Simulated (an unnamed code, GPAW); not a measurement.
# Polarisability and absorbance of two-dimensional NiS2 (model structure)

A sheet has no bulk dielectric constant, so the results for NiS2 (model structure) are given per area. The cell was made here by substitution or stacking, whether or not such a phase is known. The cell is first relaxed with the unnamed code.

Program: GPAW 26.7.0. Level of theory: DFT, RPBE, plane-wave PAW (GPAW data sets), scalar-relativistic, RPA, optical limit. Results are calculated unless marked as measured.

**1. The starting structure**

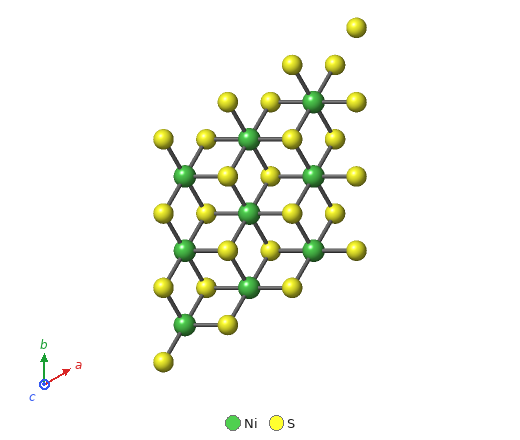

Start, viewed from above; nickel green, sulfur yellow. 3×3×1 cells are drawn. Bonds to atoms that aren't drawn are left out. Some periodic images of atoms are drawn too.

The cell holds 3 atoms: 1 Ni and 2 S. Its edges and angles: a = 3.573 Å, b = 3.573 Å, c = 28.647 Å, α = 90.0°, β = 90.0°, γ = 60.0°. All O replaced by S in a single layer of NiO2. Vacuum lies along c. The height across the vacuum is the one that the program set for its solve, not the one typed.

**2. Relaxation**

The structure was built or cut out here, so it is relaxed before any spectrum is computed.

This step: DFT, RPBE, plane-wave PAW, default files, scalar-relativistic, relaxation (unnamed code).

File input.yaml:

```yaml
crystal:
  lattice:
    - [3.5732378597, 0.0, 0.0]
    - [1.7866189298, 3.0945147603, 0.0]
    - [0.0, 0.0, 17.90212731]
  atoms:
    - { symbol: Ni, position: [0.3333333333, 0.3333333333, 0.5], spin: 1.0 }
    - { symbol: S, position: [0.0, 0.0, 0.5676938] }
    - { symbol: S, position: [0.6666666667, 0.6666666667, 0.4323062] }
  periodic: [true, true, false]
magnetization:
  spin_polarized: true
kpoints:
  mp_grid: { grid: [7, 7, 1] }
scf:
  occupations: { method: fermi_dirac, width: 0.05 }
hamiltonian:
  xc: rpbe
output:
  forces: true
  stress: true
  write_density: true
  write_potential: true
  elf: true
  volumetric_format: npy
relax:
  f_tol: 0.02
  max_steps: 50
  cell: {}
```

On the command line:

```
$ dft run input.yaml --threads 1 --pin off --max-ram 4096MiB --backend cpu --events-out ev --progress --plain --runs-dir out
```

Numbers of over 12 decimals in the logs are rounded to 6 here.

The program printed:

```text
Warning: crystal.periodic: the lattice vector that does not repeat stood 0.000° off the slab's normal, 17.902 Å along it as the deck builds it. The run solves the slab on a vector along the normal, 28.647 Å long, with every atom where it was (on the deck's vector they left 15.48 Å outside them, and the widest stretch free of ions among them is 1.21 Å). A fractional position that the run reports is one of the run's ce [...]
crystal.periodic: the lattice vector that does not repeat stood 0.000° off the slab's normal, 17.902 Å along it as the deck builds it. The run solves the slab on a vector along the normal, 28.647 Å long, with every atom where it was (on the deck's vector they left 15.48 Å outside them, and the widest stretch free of ions among them is 1.21 Å). A fractional position that the run reports is one of the run's cell, which [...]
Engine: dft, aarch64-unknown-linux-gnu
Pseudopotentials: kind: paw
Pseudopotential: Ni, paw, valence charge 18, recommended cutoff 420 eV (normal), Ni.paw
Pseudopotential: S, paw, valence charge 6, recommended cutoff 420 eV (normal), S.paw
Functional definition: RPBE
  parameter kappa = 0.804
  parameter beta = 0.066725
  exchange = rpbe_x(kappa = kappa, mu = beta*pi^2/3)
  correlation = pbe_c(beta = beta)
Crystal: 3 atoms, lattice volume = 316.767 Å³
Basis set: ecut = 420 eV, 6113 PW (Γ), exchange–correlation on 48×48×384 points (8 copies of the dense FFT grid, shifted against one another)
Bands: 20, of which v1, the nominal top of the filled ones, is band 15 counted from 1 (14 counted from 0)
Symmetry: 12 space group operations
Space group: P-3m1 (ITA 164), of the structure as read, at distance tolerance 6.8e-5 Å
Magnetic group: BNS 164.85 (UNI 1315), of the structure as read, at distance tolerance 6.8e-5 Å
k-points: 8 of 49
Non-local potential: Ni, projectors of the file, l = 0: 3, l = 1: 2, l = 2: 3, l = 3: 1
Non-local potential: S, projectors of the file, l = 0: 2, l = 1: 2, l = 2: 2
PAW form: soft (Blöchl's): semilocal exchange-correlation on the pseudo side does not see the compensation charge
PAW frozen core: Ni, regenerated for the run's functional, and the local potential with it (the file was generated under x = pbe(κ = 0.804, μ = 0.219515), c = pbe(β = 0.066725))
PAW frozen core: S, regenerated for the run's functional, and the local potential with it (the file was generated under x = pbe(κ = 0.804, μ = 0.219515), c = pbe(β = 0.066725))
PAW one-centre angular grid: Ni, 590 points (default); XC on 64 Gauss nodes
PAW one-centre angular grid: S, 110 points (default); XC on 64 Gauss nodes
Initial density: superposition of atomic densities (neutral atoms: chi_scale 0, normalization atom)
Starting moments: Σ|m| = 1 μB on 1 of 3 sites
Initial wavefunctions: pseudopotential atomic-orbital guess
Functional: x = rpbe, c = pbe(β = 0.066725)
iter 1 solved again at ethr=1.48e-3 eV; its pass at ethr=3.10e-3 eV (dr2=4.44e-1 eV) is discarded
SCF iter   1: F=—  HF=-7655.152289 eV  |F-HF|=—  |Δ(HF+E_count)|=         —  Δρ=1.73e-2 (↑1.73e-2 ↓1.65e-2)  dr2=4.56e-1  dr2_m=4.66e-1  M=0.044 μB ∫|m|=0.922 μB  β_m=0.30  ethr=1.48e-3  ⟨swp⟩=1.1  Hψ=2969  notcnv=0
Mixer restart at iter 1: flushing history
preconditioner: auto → none  [insulator: Δε(μ)=0.198 eV  Ē_g=8.669 eV  σ=0.050 eV  W_gap=0.76  n_scr=16 (ndim 8)  ℏωp=9.8 eV  f_vac=0.780  D(μ)=0.80/eV (n_scr^D=6)  ε∞_Penn≈2.3]
SCF iter   2: F=—  HF=-7655.285546 eV  |F-HF|=—  |Δ(HF+E_count)|=   1.33e-1  Δρ=1.74e-2 (↑8.15e-3 ↓1.74e-2)  dr2=4.30e-1  dr2_m=3.28e-1  M=0.003 μB ∫|m|=0.831 μB  β_m=0.52  ethr=1.48e-3  ⟨swp⟩=3.0  Hψ=530  notcnv=0
SCF iter   3: F=—  HF=-7656.105054 eV  |F-HF|=—  |Δ(HF+E_count)|=   8.20e-1  Δρ=1.51e-2 (↑1.51e-2 ↓4.96e-3)  dr2=5.57e-1  dr2_m=1.73e-1  M=0.000 μB ∫|m|=0.680 μB  β_m=0.56  ethr=1.43e-3  ⟨swp⟩=4.9  Hψ=968  notcnv=0  defer=1
SCF iter   4: F=—  HF=-7656.168847 eV  |F-HF|=—  |Δ(HF+E_count)|=   6.38e-2  Δρ=6.38e-3 (↑1.55e-3 ↓6.38e-3)  dr2=1.44e-1  dr2_m=3.78e-2  M=-0.000 μB ∫|m|=0.418 μB  β_m=0.56  ethr=1.43e-3  ⟨swp⟩=2.8  Hψ=614  notcnv=0  defer=1
SCF iter   5: F=—  HF=-7656.192206 eV  |F-HF|=—  |Δ(HF+E_count)|=         —  Δρ=5.46e-3 (↑3.42e-3 ↓5.46e-3)  dr2=9.40e-3  dr2_m=5.55e-2  M=-0.000 μB ∫|m|=0.186 μB  β_m=0.56  ethr=4.81e-4  ⟨swp⟩=3.7  Hψ=656  notcnv=0  defer=2
SCF iter   6: F=—  HF=-7656.184621 eV  |F-HF|=—  |Δ(HF+E_count)|=   7.59e-3  Δρ=2.11e-3 (↑2.11e-3 ↓1.81e-3)  dr2=8.12e-3  dr2_m=9.40e-3  M=-0.000 μB ∫|m|=0.098 μB  β_m=0.72  ethr=3.13e-5  ⟨swp⟩=3.2  Hψ=798  notcnv=0
SCF iter   7: F=—  HF=-7656.189728 eV  |F-HF|=—  |Δ(HF+E_count)|=   5.11e-3  Δρ=1.23e-3 (↑1.23e-3 ↓2.12e-4)  dr2=4.65e-3  dr2_m=9.10e-4  M=-0.000 μB ∫|m|=0.027 μB  β_m=0.86  ethr=2.71e-5  ⟨swp⟩=2.6  Hψ=584  notcnv=0
SCF iter   8: F=—  HF=-7656.190026 eV  |F-HF|=—  |Δ(HF+E_count)|=   2.99e-4  Δρ=3.00e-4 (↑1.18e-4 ↓3.00e-4)  dr2=6.86e-4  dr2_m=4.08e-5  M=-0.000 μB ∫|m|=0.003 μB  β_m=0.69  ethr=1.55e-5  ⟨swp⟩=2.6  Hψ=529  notcnv=0
SCF iter   9: F=—  HF=-7656.190155 eV  |F-HF|=—  |Δ(HF+E_count)|=   1.28e-4  Δρ=2.16e-4 (↑4.35e-5 ↓2.16e-4)  dr2=1.94e-4  dr2_m=2.89e-5  M=-0.000 μB ∫|m|=0.002 μB  β_m=0.84  ethr=2.29e-6  ⟨swp⟩=2.2  Hψ=497  notcnv=0
SCF iter  10: F=—  HF=-7656.190214 eV  |F-HF|=—  |Δ(HF+E_count)|=   5.95e-5  Δρ=2.66e-5 (↑1.40e-5 ↓2.66e-5)  dr2=1.01e-6  dr2_m=1.09e-6  M=-0.000 μB ∫|m|=0.001 μB  β_m=0.92  ethr=6.46e-7  ⟨swp⟩=2.8  Hψ=585  notcnv=0
SCF iter  11: F=—  HF=-7656.190212 eV  |F-HF|=—  |Δ(HF+E_count)|=   1.61e-6  Δρ=6.81e-6 (↑3.53e-6 ↓6.81e-6)  dr2=3.54e-7  dr2_m=1.82e-8  M=-0.000 μB ∫|m|=0.000 μB  β_m=0.87  ethr=3.36e-9  ⟨swp⟩=3.3  Hψ=752  notcnv=0
SCF iter  12: F=—  HF=-7656.190213 eV  |F-HF|=—  |Δ(HF+E_count)|=   3.83e-8  Δρ=1.63e-6 (↑1.17e-6 ↓1.63e-6)  dr2=1.79e-8  dr2_m=1.02e-9  M=-0.000 μB ∫|m|=0.000 μB  β_m=0.85  ethr=1.18e-9  ⟨swp⟩=2.4  Hψ=501  notcnv=0
SCF iter  13: F=—  HF=-7656.190213 eV  |F-HF|=—  |Δ(HF+E_count)|=   1.14e-9  Δρ=4.33e-7 (↑4.06e-7 ↓4.33e-7)  dr2=1.37e-9  dr2_m=1.27e-10  M=-0.000 μB ∫|m|=0.000 μB  β_m=0.88  ethr=5.98e-11  ⟨swp⟩=3.1  Hψ=655  notcnv=0
SCF iter  14: F=-7656.190213 eV  HF=-7656.190213 eV  |F-HF|=5.79e-10  |Δ(HF+E_count)|=  2.56e-10  Δρ=2.35e-7 (↑2.15e-7 ↓2.35e-7)  dr2=6.60e-10  dr2_m=1.09e-11  M=-0.000 μB ∫|m|=0.000 μB  ethr=4.57e-12  ⟨swp⟩=7.6  Hψ=2227  notcnv=0
[...]
relax step   5: F+E_penalty+E_count = -7656.49806224 eV  Δ(F+E_penalty+E_count) = -1.505e-4 eV  max|allowed force component| = 4.493e-5 eV/Å  Δτ_max = 0.0012 Å  P = -0.001 N/m  Ω = 283.476 Å³  energy of the carried Pulay correction = +7.563e-4 eV  fix = [c, alpha, beta]  reactions: c -0.000 N/m  (8 SCF iters, dr2 threshold 5.37e-8 eV, accepted)
Initial wavefunctions: pseudopotential atomic-orbital guess (no wavefunctions were taken with the density)
iter 1 solved again at ethr=1.80e-6 eV; its pass at ethr=3.10e-3 eV (dr2=5.39e-4 eV) is discarded
SCF iter   1: F=—  HF=-7656.496932 eV  |F-HF|=—  |Δ(HF+E_count)|=         —  Δρ=1.02e-4 (↑1.02e-4 ↓1.02e-4)  dr2=9.29e-5  dr2_m=4.03e-12  M=0.000 μB ∫|m|=0.000 μB  β_m=0.65  ethr=1.80e-6  ⟨swp⟩=4.8  Hψ=3740  notcnv=0
preconditioner: auto → none  [insulator: Δε(μ)=0.753 eV  Ē_g=9.194 eV  σ=0.050 eV  W_gap=1.00  n_scr=16 (ndim 8)  ℏωp=10.3 eV  f_vac=0.786  D(μ)=0.00/eV (n_scr^D=0)  ε∞_Penn≈2.3]
SCF iter   2: F=—  HF=-7656.496906 eV  |F-HF|=—  |Δ(HF+E_count)|=   2.66e-5  Δρ=1.26e-4 (↑1.26e-4 ↓1.26e-4)  dr2=1.57e-4  dr2_m=8.30e-13  M=0.000 μB ∫|m|=0.000 μB  β_m=0.34  ethr=3.10e-7  ⟨swp⟩=3.2  Hψ=728  notcnv=0
SCF iter   3: F=—  HF=-7656.496907 eV  |F-HF|=—  |Δ(HF+E_count)|=   1.91e-6  Δρ=3.45e-5 (↑3.45e-5 ↓3.45e-5)  dr2=7.21e-6  dr2_m=1.03e-12  M=0.000 μB ∫|m|=0.000 μB  β_m=0.38  ethr=3.10e-7  ⟨swp⟩=2.9  Hψ=620  notcnv=0
SCF iter   4: F=—  HF=-7656.496912 eV  |F-HF|=—  |Δ(HF+E_count)|=   4.55e-6  Δρ=7.81e-6 (↑7.77e-6 ↓7.81e-6)  dr2=7.66e-7  dr2_m=4.44e-12  M=0.000 μB ∫|m|=0.000 μB  β_m=0.49  ethr=2.40e-8  ⟨swp⟩=1.9  Hψ=408  notcnv=0
SCF iter   5: F=—  HF=-7656.496919 eV  |F-HF|=—  |Δ(HF+E_count)|=   6.78e-6  Δρ=9.88e-6 (↑9.88e-6 ↓9.84e-6)  dr2=1.29e-6  dr2_m=1.98e-12  M=0.000 μB ∫|m|=0.000 μB  β_m=0.58  ethr=2.55e-9  ⟨swp⟩=3.2  Hψ=660  notcnv=0
SCF iter   6: F=—  HF=-7656.496923 eV  |F-HF|=—  |Δ(HF+E_count)|=   4.38e-6  Δρ=7.55e-6 (↑7.55e-6 ↓7.53e-6)  dr2=5.72e-7  dr2_m=6.47e-13  M=0.000 μB ∫|m|=0.000 μB  β_m=0.67  ethr=2.55e-9  ⟨swp⟩=2.6  Hψ=565  notcnv=0
SCF iter   7: F=—  HF=-7656.496925 eV  |F-HF|=—  |Δ(HF+E_count)|=   2.06e-6  Δρ=1.18e-6 (↑1.18e-6 ↓1.18e-6)  dr2=1.19e-8  dr2_m=1.32e-13  M=-0.000 μB ∫|m|=0.000 μB  β_m=0.84  ethr=1.91e-9  ⟨swp⟩=2.9  Hψ=698  notcnv=0
SCF iter   8: F=—  HF=-7656.496925 eV  |F-HF|=—  |Δ(HF+E_count)|=   8.52e-8  Δρ=5.77e-7 (↑5.77e-7 ↓5.71e-7)  dr2=2.68e-9  dr2_m=4.80e-14  M=0.000 μB ∫|m|=0.000 μB  β_m=0.74  ethr=3.96e-11  ⟨swp⟩=3.5  Hψ=764  notcnv=0
SCF iter   9: F=—  HF=-7656.496925 eV  |F-HF|=—  |Δ(HF+E_count)|=  4.78e-10  Δρ=5.82e-8 (↑5.53e-8 ↓5.82e-8)  dr2=4.52e-11  dr2_m=1.14e-14  M=0.000 μB ∫|m|=0.000 μB  β_m=0.77  ethr=8.93e-12  ⟨swp⟩=3.3  Hψ=659  notcnv=0
SCF iter  10: F=—  HF=-7656.496925 eV  |F-HF|=—  |Δ(HF+E_count)|=  4.76e-10  Δρ=6.24e-9 (↑5.57e-9 ↓6.24e-9)  dr2=2.16e-13  dr2_m=9.54e-15  M=-0.000 μB ∫|m|=0.000 μB  β_m=0.77  ethr=1.00e-12  ⟨swp⟩=2.4  Hψ=533  notcnv=0
SCF iter  11: F=-7656.496925 eV  HF=-7656.496925 eV  |F-HF|=7.28e-12  |Δ(HF+E_count)|=  1.82e-12  Δρ=2.61e-9 (↑2.43e-9 ↓2.61e-9)  dr2=8.20e-14  dr2_m=1.98e-16  M=-0.000 μB ∫|m|=0.000 μB  ethr=1.00e-12  ⟨swp⟩=8.6  Hψ=2021  notcnv=0
the starting moments were not kept: the SCF closed with an absolute magnetisation of 1.0e-8 μB, where they sum to 1 μB in size (1 site). That is at most 0.1 of that sum. Measured as dr2_m measures the in/out step, that magnetisation stands 1.8e-17 eV from none, at or under the dr2_threshold of 1.9e-11 eV: it is no larger than a step whose dr2_m would equal this threshold.
SCF 6 converged in 11 iterations: F = -7656.496925 eV  dr2 = 8.20e-14
relax step   6: F+E_penalty+E_count = -7656.49692530 eV  Δ(F+E_penalty+E_count) = +1.137e-3 eV  max|allowed force component| = 8.184e-5 eV/Å  Δτ_max = 0.0000 Å  P = +0.008 N/m  Ω = 283.476 Å³  fix = [c, alpha, beta]  reactions: c +0.000 N/m  stress off target by 7.74e-3 N/m on what of the cell is left free  SCF on the basis re-selected at this cell (its energy is not comparable with the rows above)  (11 SCF iters)
basis re-selected at this cell: Δ(F+E_penalty+E_count) = +1.137e-3 eV, ΔP = +0.008 N/m vs the last step (what re-selecting the basis moved, of the pressure what is left beyond the Pulay correction that the steps carried, after the strain that the cell walked since its last selection, with what the two solves' SCF thresholds leave and, on support functions, any second-order correction that the steps lacked; it is no m [...]
WARN: The input density's exchange-correlation potential varies sharply where the density is thin. Do not read a vacuum level from v_tot or v_xc, or from such a field of the output density. On a cell that repeats whose density bears no net charge and no dipole along the vacuum's axis use v_es (v_loc + v_h of the components); under efield.dipole_correction with no amplitude use v_es + v_field, which holds any external [...]
SCF converged after 11 iterations
Magnetization: -0.0000 μB (15.0000 up, 15.0000 down)
Absolute magnetization: 0.0000 μB (∫|ρ↑−ρ↓|, with the PAW one-centre terms)
Spin contamination: 0.0000 ħ² per cell (⟨S²⟩ above its minimum at these occupations)
Per-site moments (μB) at R_I (Å): [(1.4489543751289355e-9, 0.939711), (-1.2872466385670322e-9, 0.939711), (-1.2872466559814973e-9, 0.939711)]
Free energy (F): -7656.496925 eV
Harris-Foulkes:  -7656.496925 eV  (|F-HF|=7.28e-12)
Internal energy: -7656.496838 eV  (E = F + TS)
E sigma→0 (E₀):  -7656.496882 eV
Entropy (-TS):   -0.000087 eV (-0.029 meV/atom)
Fermi energy:    -5.475949 eV
--- Per-component energies (eV) ---
  E_band       = -868.880916
  E_kinetic    = 491.502824
  E_local      = -55447.455971  (includes V_loc(G=0)·N_el)
  E_nonlocal   = 686.598638
  E_hartree    = 27104.469886
  E_xc         = -278.293562
  E_vxc        = -282.426436  (∫ρ·V_xc dr)
  E_paw        = -2837.491367  (= ΣΔE_a)
  E_vpaw       = -526.040246  (= ΣTr[D̂ρ^β])
  E_aug_tail   = 0.000523  (compensation charges beyond the density's cutoff)
  E_ewald      = 22624.289671
  E_core_change = -0.117482  (= ΣΔE_core)
  E_smearing   = -0.000087  (= −TS)
  E_closure    = 0.000000  (closes the sum)
  Σ components = -7656.496925   (vs F -7656.496925, Δ=0.00e0)
--- Forces (eV/Å), atoms counted from 1 ---
  atom   1  Ni    -0.00000000     0.00000000     0.00000000
  atom   2  S     -0.00000000    -0.00000000     0.00008184
  atom   3  S     -0.00000000     0.00000000    -0.00008184
  max |Σ_I F_I| component: 2.02e-18 eV/Å
--- 2D stress c σ (N/m, compression-positive) ---
        0.007737      -0.000000      -0.000000
       -0.000000       0.007737       0.000000
       -0.000000       0.000000       0.000000
  P = ½ c Tr σ = 0.0077 N/m
--- Band table (eV; the first three rows and the last of 16) ---
  k-point 0 ↑: bands = [... 11 lower, -7.0242, -6.4419, -5.8162, -5.8162, -3.9847, -3.9847, -0.6642, -0.5009, ... 1 higher]
  k-point 1 ↑: bands = [... 11 lower, -7.3426, -6.4014, -6.1138, -6.0561, -4.7877, -4.0921, -0.2843, -0.1749, ... 1 higher]
  k-point 2 ↑: bands = [... 11 lower, -7.7030, -7.0669, -6.7477, -6.4265, -5.0200, -4.1516, 0.1349, 0.6769, ... 1 higher]
  k-point 7 ↓: bands = [... 11 lower, -8.2097, -7.8218, -7.3032, -6.9343, -5.0653, -4.6287, 1.2889, 2.1460, ... 1 higher]
  the weakly bound empty levels are not read free of the cell's end (no_gap_told)
--- Relaxed structure (5 steps of the walk, 5 accepted, 1 SCFs on fresh bases) ---
  F+E_penalty+E_count = -7656.49692530 eV   max|allowed force component| = 8.184e-5 eV/Å   (the final SCF, on the basis selected at the relaxed cell)
  cell:  # Å, volume = 283.4761 Å³
    - [3.380258, 2.7308548595061104e-11, 0]
    - [1.690129, 2.927390, 0]
    - [0, 0, 28.647452]
  atoms:
    - { symbol: Ni, position: [0.333333, 0.333333, 0.312456] }
    - { symbol: S, position: [0, 0, 0.353477] }
    - { symbol: S, position: [0.666667, 0.666667, 0.271435] }
```

It took 58 s on 1 thread of Arm Neoverse V1, shared host; peak memory 0.54 GiB.

With the open boundary the program solves in a cell lengthened to 28.6 Å along the normal; volumes below are of that cell.

The steps of the relaxation:

```
step  energy less that of the first step (eV)  largest force component (eV/Å)  volume (Å³)
   1                                   0.0000                          1.0154       316.77
   2                                  -0.2373                          0.3549       301.33
   3                                  -0.3000                          0.2185       279.08
   4                                  -0.3077                          0.0293       284.02
   5                                  -0.3078                          0.0000       283.48
  6*                                  -0.3067                          0.0001       283.48
```

Relaxation steps marked * repeat the geometry before them on a plane-wave basis chosen anew for their cell, so energy and pressure can jump there.

Forces are held to the 12 operations that the run works with; a distortion that breaks them can't arise in this run.

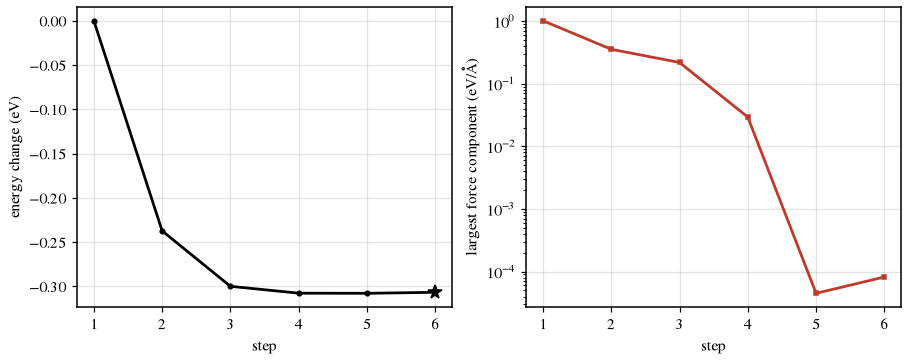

Energy and largest force along the relaxation. Stars mark steps on a basis chosen anew.

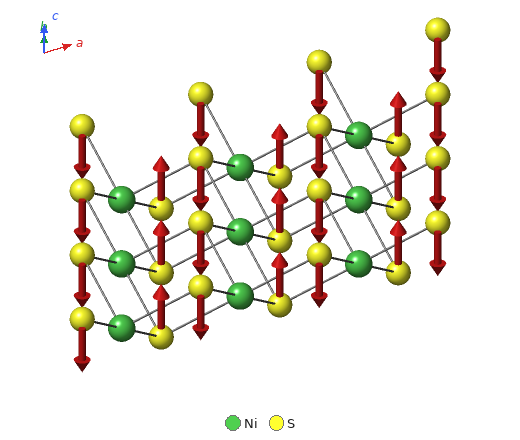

Displacements in the relaxation, exaggerated, measured against the changing cell; the longest in the cell stands for 0.04 Å. Bonds to atoms that aren't drawn are left out. 3×3×1 cells are drawn. Some periodic images of atoms are drawn too.

```
cell as run  before  after  change
      a (Å)   3.573  3.380  -5.4 %
      b (Å)   3.573  3.380  -5.4 %
```

The atoms that moved most (Å, along periodic axes as changes of fractional coordinates times the final cell, across vacuum about the mean position):

```
atom     dx     dy      dz  length
  S2  0.000  0.000  -0.037   0.037
  S3  0.000  0.000   0.037   0.037
```

The relaxed structure:

```
Ni S
1.0
     3.38026    0.00000    0.00000
     1.69013    2.92739    0.00000
     0.00000    0.00000   28.64745
Ni S
1 2
Direct
  0.33333 0.33333 0.31246
  0.00000 0.00000 0.35348
  0.66667 0.66667 0.27143
```

The relaxation ends with a largest force component of 8.2e-5 eV/Å. The starting moments have collapsed: the run ends non-magnetic.

(Continued in part 2 of 2.)

[Machine, clock and banner lines and Python warnings are left out of the logs.]

[Logs are printed without paths, hosts, clocks, repeated set-up lines and the standing remarks that a program may print on its own settings, such as how far it seeks lower states.]

[Hosts, paths, dates, database ids (printed as entryN), source tags and the programs' standing remarks are cut or masked in the printed files.]
